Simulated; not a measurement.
# N_i (void) in SrO (Fm-3m), charge −1, part 2 of 2

One charge state (−1) of a interstitial in SrO (Fm-3m), run in a cell of 54 host atoms with 1 N put in.

Plane-wave PAW DFT, r2SCAN; relaxation and single points of a defect supercell at fixed charge in a uniform background.

So far: Set-up; Relaxing the atoms, r2SCAN.

### Step 2. Relaxing the atoms, r2SCAN (continued)

Level of this step: plane-wave PAW DFT, r2SCAN; relaxation of all atoms of a defect supercell at fixed charge in a uniform background; PAW set soft_1.

Relaxation path:

| step | energy less that of the first step (eV) | largest force component (eV/Å) |
| --- | --- | --- |
| 1 | 0.0000 | 2.1040 |
| 2 | -1.8999 | 0.6898 |
| 3 | -2.2527 | 0.7060 |
| 4 | -2.3629 | 0.6291 |
| 5 | -2.5115 | 0.1003 |
| 6 | -2.5219 | 0.0307 |
| 7 | -2.5226 | 0.0065 |

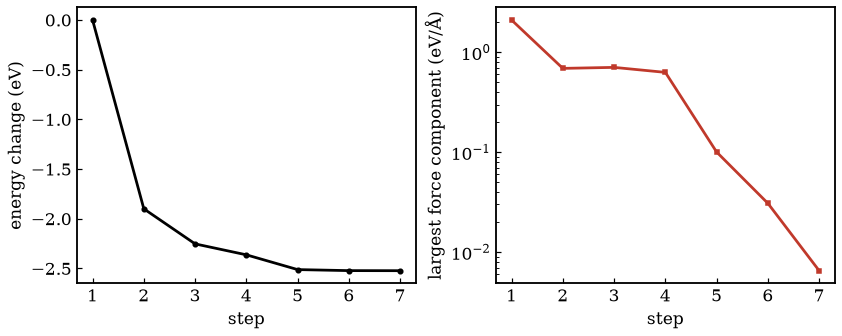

Energy and largest force along the relaxation.

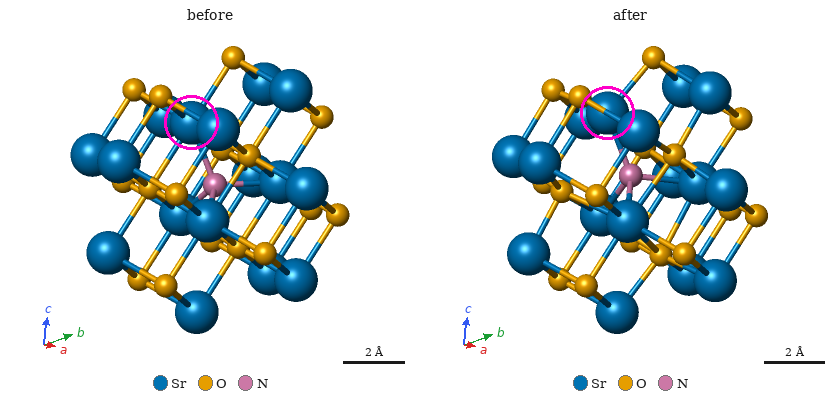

Before and after: the atoms that start within 5 Å of the centre. Sr1, which moves most, is ringed if it is among them.

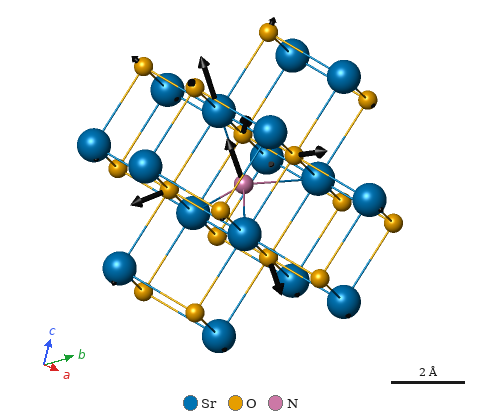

Displacements in the relaxation from the typed sites near the centre, exaggerated, the mean shift taken out; the longest in the cell stands for 0.40 Å.

The atoms that moved most (Å, from the sites as typed, ahead of the random displacement, the mean shift of all atoms taken out):

| atom | dx | dy | dz | length |
| --- | --- | --- | --- | --- |
| Sr1 | 0.231 | 0.231 | -0.226 | 0.397 |
| N55 | 0.209 | 0.209 | -0.218 | 0.368 |
| O8 | 0.138 | -0.245 | -0.133 | 0.311 |
| O20 | -0.244 | 0.138 | -0.133 | 0.311 |
| O26 | 0.134 | 0.134 | 0.241 | 0.307 |
| O30 | -0.167 | -0.167 | 0.169 | 0.291 |
| O22 | 0.011 | 0.072 | -0.012 | 0.074 |
| O10 | 0.072 | 0.011 | -0.012 | 0.074 |

The largest force component ends at 0.0065 eV/Å, within the tolerance of 0.02 eV/Å. The energy fell by 2.52 eV, counted from the randomly displaced start.

Neighbours of N55 at the end:

```
atom  distance (Å)
 Sr1         2.264
 Sr5         2.375
Sr11         2.379
Sr23         2.379
 O20         2.445
  O8         2.445
 O26         2.452
 O30         2.893
```

### Step 3. Levels and charges at this geometry

Defect states can disperse in a cell of this size, so the energy is taken again at a 2×2×2 shifted mesh, on the relaxed structure. This run also reports how far each state near the gap is spread, and the spin density at the nuclei.

The sampling is now a 2×2×2 shifted mesh.

Contents of qm1_M2.point/input.yaml:

```yaml
crystal:
  checkpoint: "../qm1_M2.relax.run"
  host: checkpoint
total_charge: -1
basis:
  ecutwfc: 500
  xc_grid: 2
hamiltonian:
  xc: r2scan
  pseudopotentials: { kind: paw, paw: { folder: soft_1 } }
kpoints:
  mp_grid: { grid: [2, 2, 2], shift: [0.5, 0.5, 0.5] }
magnetization:
  spin_polarized: true
  initial_magnetization: 2
  spin_locking: { lock_magnetization: hard }
scf:
  occupations: { method: fermi_dirac, width: 0.01 }
  max_iter: 80
output:
  forces: true
  eigenvalues: true
  charged_corrections:
    epsilon: 3.86
    static_epsilon: 21.43
    defect_position: [0.25, 0.25, 0.916667]
  eigenstates: { localisation: true }
  populations: true
  efg: {}
checkpoint:
  read: "../qm1_M2.relax.run"
  write: "../qm1_M2.point.run"
  compress: false
  write_wavefunctions: false
  write_every: 100000
```

Launch:

```
$ dft run input.yaml --threads 4 --pin off --max-ram 15073MiB --backend cpu --events-out ev --progress --plain --runs-dir out
```

Numbers of over 12 decimals in the logs are rounded to 6 here.

The log of the run:

```text
[...]
crystal.checkpoint: the structure is that of <dir>, a `relax` run, at its step 7: its result, under r2scan at a charge of -1 e; 55 atoms read, 0 with a starting moment; crystal.structure_sha256 for this input is
Sr: output.efg is read without spin–orbit coupling, which moves field gradients at and beside such atoms by some per cent and up to a factor of two; PAW files take it under magnetization.noncollinear and magnetization.spin_orbit
[...]
Crystal: 55 atoms, lattice volume = 927.516 Å³
Basis set: ecut = 500 eV, 23505 PW (Γ), exchange–correlation on 160×160×160 points (8 copies of the dense FFT grid, shifted against one another)
Bands: 275, of which v1, the nominal top of the filled ones, is band 219 counted from 1 (218 counted from 0)
Symmetry: 1 space group operations
[...]
k-points: 4 of 8 (time reversal used)
[...]
Stability of the state it starts from, as read at its close in the collinear treatment: not read, because the mixer in use, unlike msr1, does not test its closes by its own steps (another_mixer); its run was given moments
Starting moments: Σ|m| = 2 μB on 55 of 55 sites; this step starts from the density that it was given
[...]
SCF iter   8: F=-111800.106277 eV  HF=-111800.106277 eV  |F-HF|=6.33e-9  |Δ(HF+E_count)|=   3.13e-8  Δρ=9.23e-7 (↑9.23e-7 ↓8.23e-7)  dr2=1.64e-8  dr2_τ=2.25e-10  dr2_m=6.29e-10  M=2.000 μB ∫|m|=2.201 μB  ethr=2.28e-11  ⟨swp⟩=15.8  Hψ=11709  notcnv=0
SCF 1 converged in 8 iterations: F = -111800.106277 eV  dr2 = 1.64e-8
[...]
this state was not tested for a lower state beside it, because the mixer in use, unlike msr1, does not test its closes by its own steps (another_mixer; see scf.mixing.algorithm and scf.lower_state_search)
SCF converged after 8 iterations
Magnetization: 2.0000 μB (220.0000 up, 218.0000 down)
Absolute magnetization: 2.1995 μB (∫|ρ↑−ρ↓|, with the PAW one-centre terms)
[...]
Per-site moments (μB) at R_I (Å): [(-0.00486291, 0.933886), (-0.000298439, 1.059504), (-0.000196497, 1.040804), [... 52 left out ...]
Free energy (F): -111800.106277 eV
[...]
Internal energy: -111800.106277 eV  (E = F + TS)
E sigma→0 (E₀):  -111800.106277 eV
Fermi energy:    9.948677 (↑ 10.053183, ↓ 9.948677) eV
[...]
--- Forces (eV/Å), atoms counted from 1 ---
  atom   1  Sr    -0.02061531    -0.02031511     0.00970944
  atom   2  O      0.00079286     0.00036412    -0.00188645
  [... 2 atoms left out ...]
  atom   5  Sr     0.00244291     0.00264625     0.00120947
  [... 2 atoms left out ...]
  atom   8  O     -0.00264664    -0.00010548    -0.00469680
  [... 2 atoms left out ...]
  atom  11  Sr    -0.00648763     0.00438835    -0.00474751
  [... 8 atoms left out ...]
  atom  20  O     -0.00185844    -0.00288807    -0.00412754
  [... 2 atoms left out ...]
  atom  23  Sr     0.00490572    -0.00695805    -0.00577808
  [... 2 atoms left out ...]
  atom  26  O      0.00040429     0.00102031    -0.00139543
  [... 3 atoms left out ...]
  atom  30  O     -0.00369259    -0.00349005     0.00341200
  [... 6 atoms left out ...]
  atom  37  Sr    -0.00008072    -0.00151652     0.00119828
  [... 17 atoms left out ...]
  atom  55  N      0.01179623     0.01149237     0.01082997
  max |Σ_I F_I| component: 5.47e-3 eV/Å
--- PAW observables at the nuclei: V_zz in 10²¹ V/m², potentials from the cell's mean, atoms counted from 1 ---
  atom   1  Sr V_zz =    -8.466704   η = 0.0118   by run symmetry: allowed
            electrostatic potential = -5511.793634 V   contact ρ = 414139.367558 e/Å³   contact ρ_s (e/Å³): all electrons -0.502792, valence -0.490735
  [... 6 lines on atoms farther from the defect left out ...]
  atom   5  Sr V_zz =    -6.496453   η = 0.0578   by run symmetry: allowed
[...]
atom   8  O  V_zz =    +1.158751   η = 0.0752   by run symmetry: allowed
[...]
atom  11  Sr V_zz =    -6.397162   η = 0.0693   by run symmetry: allowed
[...]
atom  20  O  V_zz =    +1.160819   η = 0.0736   by run symmetry: allowed
[...]
atom  23  Sr V_zz =    -6.398403   η = 0.0688   by run symmetry: allowed
[...]
atom  26  O  V_zz =    +1.102209   η = 0.0487   by run symmetry: allowed
[...]
atom  30  O  V_zz =    -1.381974   η = 0.0067   by run symmetry: allowed
[...]
atom  37  Sr V_zz =    -3.815293   η = 0.3931   by run symmetry: allowed
[...]
atom  55  N  V_zz =   -12.102238   η = 0.0064   by run symmetry: allowed
[...]
--- Charged-cell corrections in eV (Makov–Payne, q = -1.000 e, ε = 3.860 of the electrons, 21.430 with the ions) ---
[...]
E_corr1          = +0.552417  (monopole, q²α_M/2εL)
  F Makov-Payne    = n/a  (the rows are of the electrons' constant alone; dft place-levels tells what screens the charge)
[...]
--- Band table (eV; the first three rows and the last of 8) ---
[...]
[... further k-points left out ...]
--- Löwdin populations: 55 sites ---
  site symbol       q [e]    m [muB]
     0     Sr      8.3086    -0.0054
     1      O      7.3787    -0.0003
  [... 2 atoms left out ...]
     4     Sr      8.3209     0.0031
  [... 2 atoms left out ...]
     7      O      7.3027     0.1345
  [... 2 atoms left out ...]
    10     Sr      8.3212     0.0030
  [... 8 atoms left out ...]
    19      O      7.3026     0.1346
  [... 2 atoms left out ...]
    22     Sr      8.3212     0.0030
  [... 2 atoms left out ...]
    25      O      7.3042     0.1319
  [... 3 atoms left out ...]
    29      O      7.3710    -0.0010
  [... 6 atoms left out ...]
    36     Sr      8.3300    -0.0001
  [... 17 atoms left out ...]
    54      N      5.9864     1.5722
  spilling = 0.018498 (of n_electrons = 438.000000)
```

Elapsed: 4.1 min, on 4 threads of Arm Neoverse V2, shared host; peak memory 6.5 GiB.

Under r2SCAN at a 2×2×2 shifted mesh the largest force component on this structure is 0.02 eV/Å.

States next to the filling edge at the first k-point, on the run's own zero (eigenstates.tsv). The participation number counts the atoms that a state is spread over, of 55; bands count from 0.

```
spin  band  energy (eV)  occupation  participation  largest share on  share
down   212        7.459        1.00           15.2               O26   0.14
down   213        7.473        1.00           12.9               O30   0.16
down   214        7.524        1.00           16.8               O26   0.14
down   215        7.540        1.00           16.7               O26   0.11
down   216        7.737        1.00            7.6               O26   0.20
down   217        9.042        1.00            2.5               N55   0.61
down   218       10.835        0.00            3.0               N55   0.56
down   219       10.861        0.00            3.1               N55   0.55
down   220       11.904        0.00           49.2              Sr53   0.03
down   221       11.955        0.00           48.1               Sr5   0.04
down   222       12.042        0.00           47.1              Sr53   0.04
  up   214        7.431        1.00           15.5               O20   0.13
  up   215        7.480        1.00           11.6               O30   0.20
  up   216        7.516        1.00           15.9               O30   0.16
  up   217        8.352        1.00            3.5               N55   0.51
  up   218        8.375        1.00            3.9               N55   0.42
  up   219        8.423        1.00            4.0               N55   0.37
  up   220       11.887        0.00           49.5              Sr53   0.03
  up   221       11.907        0.00           49.3               Sr5   0.03
  up   222       11.987        0.00           46.9              Sr25   0.04
  up   223       12.364        0.00           49.7               Sr3   0.03
  up   224       12.391        0.00           48.9              Sr51   0.03
```

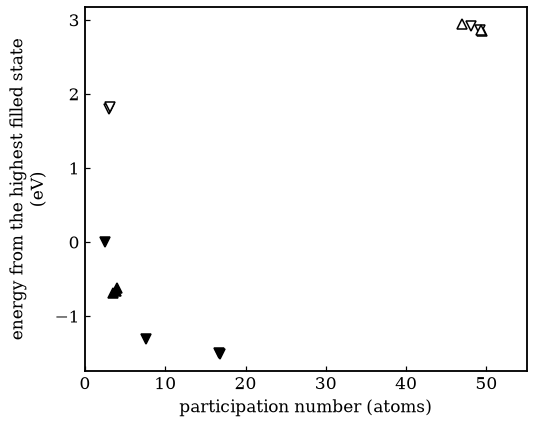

States next to the filling edge at the first k-point: energy against spread. Filled marks are occupied, open marks empty; triangles up and down are the spins.

Under r2SCAN at the first k-point of a 2×2×2 shifted mesh, the highest filled state is spin down, spread over 3 of 55 atoms, and the lowest empty one, 1.79 eV above it, is spin down, spread over 3 of 55 atoms.

Löwdin populations of the atoms near the centre, and their excess over far atoms of the same element, which can also hold differences between inequivalent host sites (the log counts sites from 0):

```csv
atom,distance from the centre (Å),electrons,excess
N55,0.37,5.986,-
Sr11,2.22,8.321,-0.011
Sr23,2.23,8.321,-0.011
Sr5,2.23,8.321,-0.012
O30,2.53,7.371,-0.009
O26,2.53,7.304,-0.076
O8,2.53,7.303,-0.078
O20,2.53,7.303,-0.078
```

The largest moments in the atoms' spheres: N55 1.31, O20 0.14, O8 0.14, O26 0.13, Sr5 0.02, Sr11 0.02 μB.

Isotropic hyperfine couplings from the contact spin densities (Fermi contact term with core polarisation, no dipolar part), the largest:

| atom | isotope | distance from the centre (Å) | contact spin density (e/Å³) | A (MHz) |
| --- | --- | --- | --- | --- |
| O20 | 17O | 2.53 | 0.571 | -25.7 |
| O8 | 17O | 2.53 | 0.571 | -25.6 |
| O26 | 17O | 2.53 | 0.557 | -25.0 |
| N55 | 14N | 0.37 | 0.911 | 21.8 |
| Sr5 | 87Sr | 2.23 | 0.637 | -9.2 |
| Sr11 | 87Sr | 2.22 | 0.631 | -9.1 |
| Sr23 | 87Sr | 2.23 | 0.631 | -9.1 |
| Sr1 | 87Sr | 2.63 | -0.503 | 7.2 |
| Sr47 | 87Sr | 4.31 | 0.106 | -1.5 |
| Sr35 | 87Sr | 4.31 | 0.106 | -1.5 |

From the caveats of place-levels on the r2SCAN run of this state at a 2×2×2 shifted mesh, each cut to its opening words:

- charge −1 (2 μB): it parts from the run at its places by a charge that spreads by about 1.6 Å along one vector (1.5 Å or more is wide), by its potential at epsilon 3.86, taken [...]
- charge −1 (2 μB): its alignment with the host at atomic sites is doubtful: the mean over the far sites moves by -0.0517 eV from their farther parts to their nearer, more than [...]
- charge −1 (2 μB): its displacements don't fall off away from the defect: farther atoms stand 0.024 Å off the host's places
- charge −1 (2 μB): flagged: stability check not made

### Step 4. Outcome

| Property | Result |
| --- | --- |
| charge | −1 |
| total moment | 2.00 μB, locked in the input |
| energy over the lowest state of this charge, uncorrected | 2.57 eV |
| energy gained in the first finished relaxation of this state as set up | 2.52 eV, from the start as set up |
| largest displacement from the places given at the start | 0.40 Å |
| neighbours of N55 | Sr 2.26, Sr 2.37, Sr 2.38, Sr 2.38, O 2.44, O 2.44, O 2.45 Å |
| correction by place-levels, image charge and alignment (r2SCAN) | 0.04 eV |
| highest filled state at the first k-point | spin down, spread over 3 of 55 atoms |
| lowest empty state at the first k-point | 1.79 eV above it, spin down, spread over 3 of 55 atoms |
| largest moment in an atom's sphere | 1.31 μB on N55 |
| largest contact hyperfine coupling | -26 MHz (17O, O20) |

**Reading.** At charge −1 the cell relaxes by 2.52 eV from its start (a figure that depends in part on that start) in its first finished relaxation; after the last one (r2SCAN) atoms stand up to 0.40 Å from the places given at the start; at the first k-point the highest filled state is spread over 3 of 55 atoms and the lowest empty one lies 1.79 eV above it. place-levels (r2SCAN) holds charge −1 at 0 μB (lowest) and 2 μB (2.61 eV over the lowest), and puts (0/−1) at 1.82 eV above the valence top, with a gap of 3.80 eV. Another run of this charge, with another spin or start, lies 2.57 eV lower under r2SCAN at a 2×2×2 shifted mesh, so this is not the ground state. The energy fell by 2.523 eV from the randomly displaced start; against the sites as typed, Sr1 ends farthest off, by 0.40 Å, once the mean shift is taken out. What this leaves open: r2SCAN makes the gap too small and tends to spread out bound carriers.

[Logs are printed without paths, hosts, clocks, repeated set-up lines and the standing remarks that a program may print on its own settings, such as how far it seeks lower states.]

[Hosts, paths, dates, database ids (printed as entryN), source tags and the programs' standing remarks are cut or masked in the printed files.]

[A defect's name tells the site on which it was built; relaxed atoms can leave that site.]

[For some hosts the program warned that the k-mesh of the response run may be too coarse for force constants and the static dielectric constant; such warnings are not shown here.]
